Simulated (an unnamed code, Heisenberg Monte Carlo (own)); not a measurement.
**From J_ij to an ordering temperature, by hand: EuO**

Task: from a short table of exchange couplings for EuO, derive the molecular field and what follows from it.

Program: the unnamed code. Level of theory: PBE with U = 6 eV on Eu f; plane-wave spin-polarised DFT, collinear, PAW, exchange couplings from one run's states; PAW set soft_1. Results are calculated unless marked as measured.

The experiments to compare with:

For EuO (bulk crystal), “Measurements of thermodynamic and transport properties of EuC2: a low-temperature analogue of EuO” (2011, arxiv:1103.0980) quotes earlier work: ordering temperature (Curie temperature, quoted) 69 K [literature value quoted in passing, without reference or sample details].

### 1. The starting structure

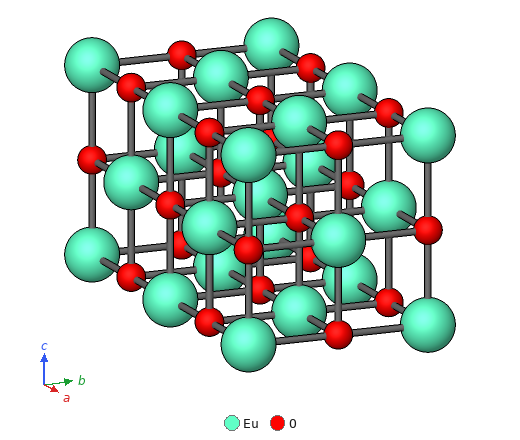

Start, viewed slightly off an axis; europium green, oxygen red. 2×1×1 cells are drawn. This picture shows the conventional cell, with its axes. Some periodic images of atoms are drawn too.

### 2. What the run gave

The input, input.yaml:

```yaml
crystal:
  lattice:
    - [0.0, 2.57195, 2.57195]
    - [2.57195, 0.0, 2.57195]
    - [2.57195, 2.57195, 0.0]
  atoms:
    - { symbol: Eu, position: [0.0, 0.0, 0.0], spin: 6.8 }
    - { symbol: O, position: [0.5, 0.5, 0.5] }
magnetization:
  spin_polarized: true
kpoints:
  mp_grid: { grid: [8, 8, 8] }
  band_path:
    path:
      - [0.0, 0.0, 0.0]
      - [0.5, 0.0, 0.5]
      - [0.625, 0.25, 0.625]
      - [0.375, 0.375, 0.75]
      - [0.0, 0.0, 0.0]
      - [0.5, 0.5, 0.5]
      - [0.5, 0.25, 0.75]
    npoints: 11
hamiltonian:
  xc: pbe
  hubbard:
    sites: [{ species: Eu, l: f, u_eff: 6.0 }]
    projectors: ortho-atomic
  pseudopotentials: { kind: paw, paw: { folder: soft_1 } }
scf:
  occupations: { method: fermi_dirac, width: 0.05 }
  lower_state_search: "off"
output:
  write_bands: true
  eigenstates:
    nscf_kmesh: { grid: [12, 12, 12] }
    top_band: c36
    exchange_couplings: { magnetic: [{ species: Eu }] }
checkpoint:
  read: ground.run
```

The run is started by

```console
dft run input.yaml --threads 4 --pin off --max-ram 8192MiB --backend cpu --events-out ev --progress --plain --runs-dir out
```

Numbers of over 12 decimals in the logs are rounded to 6 here.

The program printed:

```text
[...]
k-point 1 ↑: bands = [... 8 lower, 11.4267, 11.8024, 11.8024, 11.8571, 12.3546, 12.4367, 12.4367, 14.5062, ... 3 higher]
  k-point 2 ↑: bands = [... 8 lower, 11.4798, 11.6982, 11.6982, 11.8604, 12.0439, 12.1097, 12.1097, 15.8523, ... 3 higher]
  k-point 28 ↓: bands = [... 8 lower, 16.4868, 16.4868, 19.3275, 21.9047, 22.0807, 22.0807, 22.2218, 22.4144, ... 3 higher]
Occupation matrices written to <dir>
[key lines of the parts left out:]
SCF converged after 2 iterations
Magnetization: 7.0000 μB (15.0000 up, 8.0000 down)
Free energy (F): -9336.964892 eV
Fermi energy:    12.716781 eV
```

It took 49 s on 4 threads of AMD EPYC 9R14 (Zen 4), shared host; peak memory 1.7 GiB; 3.1 min of CPU time.

This run about the ferromagnetic state, at constrained moments, gave the couplings below. The convention is E = −Σ J_ij e_i·e_j over ordered pairs of unit vectors, so every pair counts twice and J > 0 favours parallel moments. The Eu atoms that carry the moments see the same couplings, so one of them stands for all; s is +1 for neighbours whose moment is parallel in this state and −1 for opposed ones.

| distance (Å) | neighbours z | s | J (meV) |
| --- | --- | --- | --- |
| 3.64 | 12 | +1 | 1.45 |
| 5.14 | 6 | +1 | 0.405 |
| 6.30 | 24 | +1 | 0.0116 |
| 7.27 | 12 | +1 | 0.0127 |

Shells beyond 7.27 Å are left out: from this cut on the running sum stays, over the next shells, within 2.5 % of the sum out to 10.9 Å, so closeness to the program's value is partly built in; the exercise shows the formula.

### 3. The molecular field

In mean field each spin sees h = 2 J₀ m along its own direction, with J₀ = Σ z s J (the 2 comes from counting each pair twice). For classical unit spins m = coth x − 1/x with x = h/k_BT, which is x/3 for small x, so order sets in at k_BT = 2 J₀/3.

| distance (Å) | z × s × J | term (meV) | running J₀ (meV) | 2 J₀/3k_B (K) |
| --- | --- | --- | --- | --- |
| 3.64 | 12 × (+1) × (1.45) | 17.4 | 17.4 | 135 |
| 5.14 | 6 × (+1) × (0.405) | 2.43 | 19.8 | 153 |
| 6.30 | 24 × (+1) × (0.0116) | 0.278 | 20.1 | 156 |
| 7.27 | 12 × (+1) × (0.0127) | 0.152 | 20.3 | 157 |

With k_B = 0.08617 meV/K: T = 2 × 20.26 / (3 × 0.08617) = 157 K. The program, summing all shells, gives 161 K.

### 4. A magnon energy

A small precession e_i ∝ exp(iq·R_i) about the ferromagnet obeys ħω(q) = (2g/μ)[J(0) − J(q)], without damping, with g = 2, μ = 6.997 the moment in Bohr magnetons that a rotation carries, and J(q) = Σ J cos(q·R). At the point W, q = (0.500, 0.250, 0.750) in fractions of the reciprocal vectors:

| distance (Å) | z | Σ cos(q·R) | (z − Σ cos) × J (meV) |
| --- | --- | --- | --- |
| 3.64 | 12 | -4.00 | 23.2 |
| 5.14 | 6 | 2.00 | 1.62 |
| 6.30 | 24 | 8.00 | 0.186 |
| 7.27 | 12 | -4.00 | 0.203 |

The sum is 25.2 meV, so ħω = 4 × 25.21 / 6.997 = 14.4 meV. The program's branch has 14.7 meV there.

### 5. Long waves

For small q, 1 − cos(q·R) ≈ (q·R)²/2, and the mean over directions gives q²R²/6. So ħω = D q² with D = (4/μ) Σ z J R²/6 = 29.9 meV Å² from the listed shells; the program's fit gives 33.5 meV Å². The weight R² lets far shells count more here than in J₀, so the short table is less accurate for D.

### 6. Energies of other orders

The energy of a collinear order is −Σ z s J a spin, with the signs s of that order. Summed by program over every pair out to 10.9 Å, against the free energies of self-consistent runs at a smearing of 0.05 eV (meV a magnetic atom, above «ferro +»; q in fractions of the reciprocal vectors of the smallest cell):

| typed order | from the couplings | self-consistent | largest moment (μB) |
| --- | --- | --- | --- |
| antiferro q=(0,0,1/2) +− | 23.0 | 21.5 | 6.75 |
| antiferro q=(0,1/2,1/2) +− | 24.1 | 22.4 | 6.75 |

### 7. Outcome

```
J₀ from the table                               : 20.3 meV
mean-field temperature by hand                  : 157 K
mean-field temperature of the program           : 161 K
magnon at W, by hand and by the program         : 14.4 and 14.7 meV
spin-wave stiffness, by hand and by the program : 29.9 and 33.5 meV Å²
```

In words: The table gives J₀ = 20.3 meV and a mean-field temperature of 157 K, 2.4 % from the program's value. Summed by distance, the neighbours at 3.64 Å support the order most, with 17.4 meV. The couplings miss the energies of the other orders by up to 8 %; leaving out the last 1 Å of pairs moves the sums by up to 0.0315 meV. Fluctuations lower the estimate: 128 K by Tyablikov, 120 K by Monte Carlo (own code), smoothed heat-capacity peak and 135 K by its susceptibility peak, against 161 K in mean field. Possible causes of the miss against experiment: the U used is a customary value.

**Limits.** The temperatures are classical; the common factor (S+1)/S = 1.3 would raise each of them and widen every miss. On simple test lattices, Monte Carlo cells of this size put the heat-capacity peak about 5 % under the transition. This exercise is set only for crystals whose listed pairs give the program's mean-field value within 4 %, so that agreement is no test of the method. Temperatures are for classical spins of fixed length. Couplings of f moments are uncertain: rigid ones can be several times the constrained ones, and both can miss. The cell is a database entry; whether it is the phase that this substance takes at low temperature was not checked, so the results belong to this structure alone. The program's own search for lower states was off in the run that this rests on. The 4f shell is half filled, so it carries no orbital moment to first order.

Comparison with the measured values:

| quantity | measured | mean field, by hand | Tyablikov | Monte Carlo (own code), smoothed heat-capacity peak | its susceptibility peak |
| --- | --- | --- | --- | --- | --- |
| ordering temperature (K) | 69 | 157 (+127.2 %) | 128 (+85.9 %) | 120 (+73.9 %) | 135 (+95.0 %) |

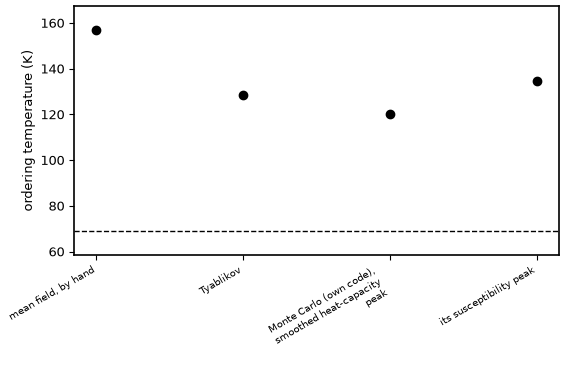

The ordering temperature by level; the dashed line is the measured value.

Measured values from arxiv:1103.0980 (2011).

How well it matches: For the ordering temperature, of the levels listed nearest comes Monte Carlo (own code), smoothed heat-capacity peak (+73.9 %, a clear miss) and farthest mean field, by hand (+127.2 %, a clear miss). No cell relaxation is part of this session.

[Logs and program files are shortened in this print: banners, set-up blocks, solver, clock and traceback lines can be left out without a mark of their own.]

[Logs are printed without paths, hosts, clocks, repeated set-up lines and the standing remarks that a program may print on its own settings, such as how far it seeks lower states.]

[Hosts, paths, dates, database ids (printed as entryN), source tags and the programs' standing remarks are cut or masked in the printed files.]

[Where a cell is said to come from a database of computed structures, the database is the Materials Project.]
